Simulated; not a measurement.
**Preparing Cs2S (Pnma) as a host crystal**

Aim: the runs on the perfect crystal Cs2S (Pnma) that a defect calculation needs first.

Method: plane-wave PAW DFT, LDA; single point of the host's primitive cell on a dense mesh, in the first sound run; inputs show where later runs differ.

## (1) Starting point

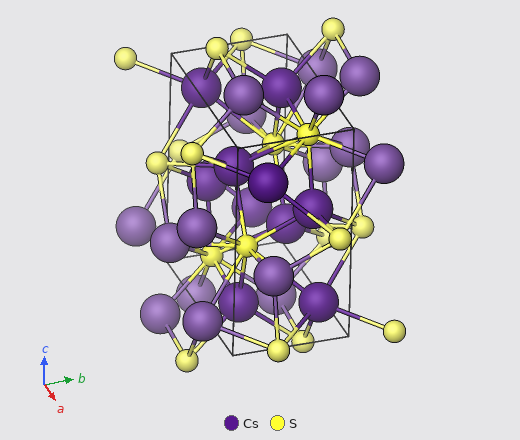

The starting structure, seen slightly off an axis (caesium purple, sulfur yellow). Some periodic images of atoms are drawn too.

## (2) Primitive cell on a dense mesh

A dense mesh gives the host's converged energy, against which the supercell's sampling is tested.

The input, dense/input.yaml:

```yaml
crystal:
  lattice:
    - [8.2428210144, 0.0, 0.0]
    - [0.0, 5.1862888707, 0.0]
    - [0.0, 0.0, 10.1080324961]
  atoms:
    - { symbol: Cs, position: [0.4705477449, 0.75, 0.3248253579] }
    - { symbol: Cs, position: [0.5294522551, 0.25, 0.6751746421] }
    - { symbol: Cs, position: [0.9705477449, 0.75, 0.1751746421] }
    - { symbol: Cs, position: [0.0294522551, 0.25, 0.8248253579] }
    - { symbol: Cs, position: [0.3536154441, 0.75, 0.9276789096] }
    - { symbol: Cs, position: [0.6463845559, 0.25, 0.0723210904] }
    - { symbol: Cs, position: [0.8536154441, 0.75, 0.5723210904] }
    - { symbol: Cs, position: [0.1463845559, 0.25, 0.4276789096] }
    - { symbol: S, position: [0.2578892914, 0.75, 0.6123920437] }
    - { symbol: S, position: [0.7421107086, 0.25, 0.3876079563] }
    - { symbol: S, position: [0.7578892914, 0.75, 0.8876079563] }
    - { symbol: S, position: [0.2421107086, 0.25, 0.1123920437] }
basis:
  ecutwfc: 340
  xc_grid: 2
hamiltonian:
  xc: lda
kpoints:
  mp_grid: { grid: [4, 6, 3] }
scf:
  occupations: { method: fermi_dirac, width: 0.01 }
  max_iter: 80
```

Command:

```
$ dft run input.yaml --threads 4 --pin off --max-ram 7536MiB --backend cpu --events-out ev --progress --plain --runs-dir out
```

Numbers of over 12 decimals in the logs are rounded to 6 here.

The program printed:

```text
Warning: basis.ecutwfc = 340 eV is below the records' recommended 420 eV, and the density's cutoff is lower with it unless basis.ecutrho_ratio is high enough to keep the records' density cutoff: compare with a run at a higher cutoff
Engine: dft, x86_64-unknown-linux-gnu
Pseudopotentials: kind: paw
Pseudopotential: Cs, paw, valence charge 9, recommended cutoff 420 eV (normal), Cs.paw
Pseudopotential: S, paw, valence charge 6, recommended cutoff 420 eV (normal), S.paw
Functional definition: SPW92
  exchange = slater_x
  correlation = pw_c
Crystal: 12 atoms, lattice volume = 432.115 Å³
Basis set: ecut = 340 eV, 6117 PW (Γ), exchange–correlation on 100×64×128 points (8 copies of the dense FFT grid, shifted against one another)
Bands: 60, of which v1, the nominal top of the filled ones, is band 48 counted from 1 (47 counted from 0)
Symmetry: 8 space group operations
Space group: Pnma (ITA 62), of the structure as read, at distance tolerance 7.6e-5 Å
k-points: 24 of 72
Non-local potential: Cs, projectors of the file, l = 0: 3, l = 1: 2, l = 2: 2, l = 3: 2
Non-local potential: S, projectors of the file, l = 0: 2, l = 1: 2, l = 2: 2
PAW form: soft (Blöchl's): semilocal exchange-correlation on the pseudo side does not see the compensation charge
PAW frozen core: Cs, regenerated for the run's functional, and the local potential with it (the file was generated under x = pbe(κ = 0.804, μ = 0.219515), c = pbe(β = 0.066725))
PAW frozen core: S, regenerated for the run's functional, and the local potential with it (the file was generated under x = pbe(κ = 0.804, μ = 0.219515), c = pbe(β = 0.066725))
PAW one-centre angular grid: Cs, 194 points (default); XC on 64 Gauss nodes
PAW one-centre angular grid: S, 110 points (default); XC on 64 Gauss nodes
Initial density: superposition of atomic densities (neutral atoms: chi_scale 0, normalization atom), corrected by the library's trained network
Initial wavefunctions: pseudopotential atomic-orbital guess
Functional: x = slater, c = lda
SCF iter   1: F=—  HF=-47530.655446 eV  |F-HF|=—  |Δ(HF+E_count)|=         —  Δρ=4.66e-3  dr2=1.63e-1  ethr=1.77e-3  ⟨swp⟩=13.0  Hψ=8664  notcnv=0  defer=1
preconditioner: auto → Resta (q_TF=auto, 2.123 Å⁻¹)  ε∞=3.7  [insulator: Δε(μ)=2.165 eV  Ē_g=9.754 eV  σ=0.010 eV  W_gap=1.00  n_scr=72 (ndim 8)  ℏωp=16.0 eV  f_vac=0.000  D(μ)=0.00/eV (n_scr^D=0)  ε∞_Penn≈3.7]
SCF iter   2: F=—  HF=-47530.617137 eV  |F-HF|=—  |Δ(HF+E_count)|=   3.83e-2  Δρ=2.21e-3  dr2=1.90e-2  ethr=1.70e-4  ⟨swp⟩=2.4  Hψ=2600  notcnv=0  defer=111
SCF iter   3: F=—  HF=-47530.612764 eV  |F-HF|=—  |Δ(HF+E_count)|=   4.37e-3  Δρ=7.52e-4  dr2=2.89e-3  ethr=1.98e-5  ⟨swp⟩=2.0  Hψ=2605  notcnv=0  defer=61
automatic band count: iteration 3 solves 57 bands in place of 60: the levels show a gap, and the empty bands left out lie too high to hold charge; the band table lists the bands solved (type scf.n_extra_bands for more)
SCF iter   4: F=—  HF=-47530.612314 eV  |F-HF|=—  |Δ(HF+E_count)|=   4.50e-4  Δρ=9.97e-5  dr2=5.90e-5  ethr=3.01e-6  ⟨swp⟩=2.0  Hψ=1528  notcnv=0  defer=61
SCF iter   5: F=—  HF=-47530.612344 eV  |F-HF|=—  |Δ(HF+E_count)|=   3.02e-5  Δρ=2.78e-5  dr2=3.73e-6  ethr=6.15e-8  ⟨swp⟩=2.7  Hψ=2443  notcnv=0  defer=61
SCF iter   6: F=-47530.612346 eV  HF=-47530.612346 eV  |F-HF|=1.35e-8  |Δ(HF+E_count)|=   1.99e-6  Δρ=3.71e-6  dr2=9.64e-8  ethr=4.50e-10  ⟨swp⟩=3.0  Hψ=3369  notcnv=0
SCF 1 converged in 6 iterations: F = -47530.612346 eV  dr2 = 9.64e-8
  greatest PAW one-centre occupation: 0.930 electrons in one spin orbital (limit 2), on the Cs atom at site 7 (counted from 0), in its partial waves of l = 0
SCF converged after 6 iterations
Free energy (F): -47530.612346 eV
Harris-Foulkes:  -47530.612346 eV  (|F-HF|=1.35e-8)
Internal energy: -47530.612346 eV  (E = F + TS)
E sigma→0 (E₀):  -47530.612346 eV
Fermi energy:    6.880923 eV
--- Per-component energies (eV) ---
  E_band       = -271.247559
  E_kinetic    = 1580.773007
  E_local      = -1995.035013  (includes V_loc(G=0)·N_el)
  E_nonlocal   = 378.826268
  E_hartree    = 674.575753
  E_xc         = -1777.814618
  E_vxc        = -1377.506102  (∫ρ·V_xc dr)
  E_paw        = -41498.630856  (= ΣΔE_a)
  E_vpaw       = -207.460544  (= ΣTr[D̂ρ^β])
  E_aug_tail   = -0.000033  (compensation charges beyond the density's cutoff)
  E_ewald      = -4896.084094
  E_core_change = 2.777240  (= ΣΔE_core)
  E_smearing   = -0.000000  (= −TS)
  E_closure    = -0.000000  (closes the sum)
  Σ components = -47530.612346   (vs F -47530.612346, Δ=0.00e0)
```

It took 3.7 s on 4 threads of Intel Xeon Platinum 8488C (Sapphire Rapids), shared host; peak memory 1 GiB; 14 s of CPU time.

## (3) Self-consistent run

This step: plane-wave PAW DFT, LDA; single point of the defect-free supercell, a test of its k-points.

System of this step: Cs2S (Pnma). The cell holds 48 atoms: 32 Cs and 16 S. Cell: a = 14.036 Å, b = 14.036 Å, c = 14.036 Å, α = 108.1°, β = 136.6°, γ = 87.9°.

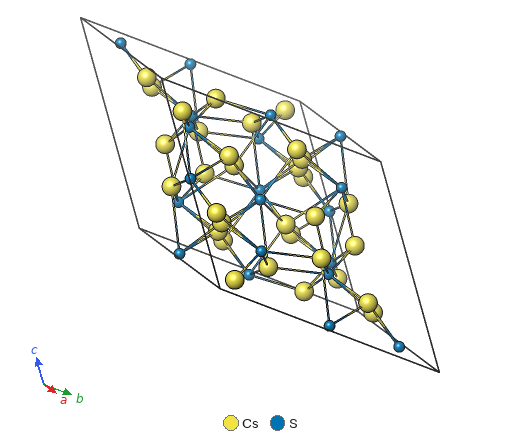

The cell of this step (caesium yellow, sulfur blue). Some periodic images of atoms are drawn too.

The input, pristine.sampling/input.yaml:

```yaml
crystal:
  lattice:
    - [-8.2428210144, 5.1862888707, 10.1080324961]
    - [8.2428210144, -5.1862888707, 10.1080324961]
    - [8.2428210144, 5.1862888707, -10.1080324961]
  atoms:
    - { symbol: Cs, position: [0.037412679, 0.3976865514, 0.1102738724] }
    - { symbol: Cs, position: [0.037412679, 0.8976865514, 0.6102738724] }
    - { symbol: Cs, position: [0.537412679, 0.3976865514, 0.6102738724] }
    - { symbol: Cs, position: [0.537412679, 0.8976865514, 0.1102738724] }
    - { symbol: Cs, position: [0.462587321, 0.1023134486, 0.8897261276] }
    - { symbol: Cs, position: [0.462587321, 0.6023134486, 0.3897261276] }
    - { symbol: Cs, position: [0.962587321, 0.1023134486, 0.3897261276] }
    - { symbol: Cs, position: [0.962587321, 0.6023134486, 0.8897261276] }
    - { symbol: Cs, position: [0.462587321, 0.0728611935, 0.3602738724] }
    - { symbol: Cs, position: [0.462587321, 0.5728611935, 0.8602738724] }
    - { symbol: Cs, position: [0.962587321, 0.0728611935, 0.8602738724] }
    - { symbol: Cs, position: [0.962587321, 0.5728611935, 0.3602738724] }
    - { symbol: Cs, position: [0.037412679, 0.4271388065, 0.6397261276] }
    - { symbol: Cs, position: [0.037412679, 0.9271388065, 0.1397261276] }
    - { symbol: Cs, position: [0.537412679, 0.4271388065, 0.1397261276] }
    - { symbol: Cs, position: [0.537412679, 0.9271388065, 0.6397261276] }
    - { symbol: Cs, position: [0.3388394548, 0.1406471768, 0.551807722] }
    - { symbol: Cs, position: [0.3388394548, 0.6406471768, 0.051807722] }
    - { symbol: Cs, position: [0.8388394548, 0.1406471768, 0.051807722] }
    - { symbol: Cs, position: [0.8388394548, 0.6406471768, 0.551807722] }
    - { symbol: Cs, position: [0.1611605452, 0.3593528232, 0.448192278] }
    - { symbol: Cs, position: [0.1611605452, 0.8593528232, 0.948192278] }
    - { symbol: Cs, position: [0.6611605452, 0.3593528232, 0.948192278] }
    - { symbol: Cs, position: [0.6611605452, 0.8593528232, 0.448192278] }
    - { symbol: Cs, position: [0.1611605452, 0.2129682672, 0.801807722] }
    - { symbol: Cs, position: [0.1611605452, 0.7129682672, 0.301807722] }
    - { symbol: Cs, position: [0.6611605452, 0.2129682672, 0.301807722] }
    - { symbol: Cs, position: [0.6611605452, 0.7129682672, 0.801807722] }
    - { symbol: Cs, position: [0.3388394548, 0.2870317328, 0.198192278] }
    - { symbol: Cs, position: [0.3388394548, 0.7870317328, 0.698192278] }
    - { symbol: Cs, position: [0.8388394548, 0.2870317328, 0.698192278] }
    - { symbol: Cs, position: [0.8388394548, 0.7870317328, 0.198192278] }
    - { symbol: S, position: [0.1811960219, 0.4351406676, 0.0039446457] }
    - { symbol: S, position: [0.1811960219, 0.9351406676, 0.5039446457] }
    - { symbol: S, position: [0.6811960219, 0.4351406676, 0.5039446457] }
    - { symbol: S, position: [0.6811960219, 0.9351406676, 0.0039446457] }
    - { symbol: S, position: [0.3188039781, 0.0648593324, 0.9960553543] }
    - { symbol: S, position: [0.3188039781, 0.5648593324, 0.4960553543] }
    - { symbol: S, position: [0.8188039781, 0.0648593324, 0.4960553543] }
    - { symbol: S, position: [0.8188039781, 0.5648593324, 0.9960553543] }
    - { symbol: S, position: [0.3188039781, 0.3227486238, 0.7539446457] }
    - { symbol: S, position: [0.3188039781, 0.8227486238, 0.2539446457] }
    - { symbol: S, position: [0.8188039781, 0.3227486238, 0.2539446457] }
    - { symbol: S, position: [0.8188039781, 0.8227486238, 0.7539446457] }
    - { symbol: S, position: [0.1811960219, 0.1772513762, 0.2460553543] }
    - { symbol: S, position: [0.1811960219, 0.6772513762, 0.7460553543] }
    - { symbol: S, position: [0.6811960219, 0.1772513762, 0.7460553543] }
    - { symbol: S, position: [0.6811960219, 0.6772513762, 0.2460553543] }
basis:
  ecutwfc: 340
  xc_grid: 2
hamiltonian:
  xc: lda
kpoints:
  mp_grid: { grid: [1, 1, 1] }
scf:
  occupations: { method: fermi_dirac, width: 0.01 }
  max_iter: 80
```

The program printed:

```text
[...]
Crystal: 48 atoms, lattice volume = 1728.459 Å³
Basis set: ecut = 340 eV, 24601 PW (Γ), exchange–correlation on 180×180×180 points (8 copies of the dense FFT grid, shifted against one another)
Bands: 240, of which v1, the nominal top of the filled ones, is band 192 counted from 1 (191 counted from 0)
Symmetry: 32 space group operations
[...]
k-points: 1
[...]
SCF iter   1: F=—  HF=-190122.440740 eV  |F-HF|=—  |Δ(HF+E_count)|=         —  Δρ=4.41e-3  dr2=5.39e-1  ethr=1.77e-3  ⟨swp⟩=9.0  Hψ=1154  notcnv=0  defer=29
[...]
SCF iter   6: F=-190122.292310 eV  HF=-190122.292310 eV  |F-HF|=8.61e-9  |Δ(HF+E_count)|=   4.49e-6  Δρ=2.67e-6  dr2=2.06e-7  ethr=2.60e-10  ⟨swp⟩=3.0  Hψ=570  notcnv=0
SCF 1 converged in 6 iterations: F = -190122.292310 eV  dr2 = 2.06e-7
[...]
SCF converged after 6 iterations
Free energy (F): -190122.292310 eV
[...]
Internal energy: -190122.292310 eV  (E = F + TS)
E sigma→0 (E₀):  -190122.292310 eV
Fermi energy:    6.855332 eV
[...]
```

Elapsed: 3.6 s, on 4 threads; peak memory 1.3 GiB.

Numbers from this step:

```yaml
energy_over_dense_mesh: 0.003272 eV/atom
```

(Continued in part 2 of 3.)

[Logs are printed without paths, hosts, clocks, repeated set-up lines and the standing remarks that a program may print on its own settings, such as how far it seeks lower states.]

[Hosts, paths, dates, database ids (printed as entryN), source tags and the programs' standing remarks are cut or masked in the printed files.]

[Runs of the host that timed out are not shown.]

[For some hosts the program warned that the k-mesh of the response run may be too coarse for force constants and the static dielectric constant; such warnings are not always shown.]

[The program warned that the k-mesh of a response run behind this text may be too coarse: force constants, and the static dielectric constant and all else formed from them, are not shown converged.]
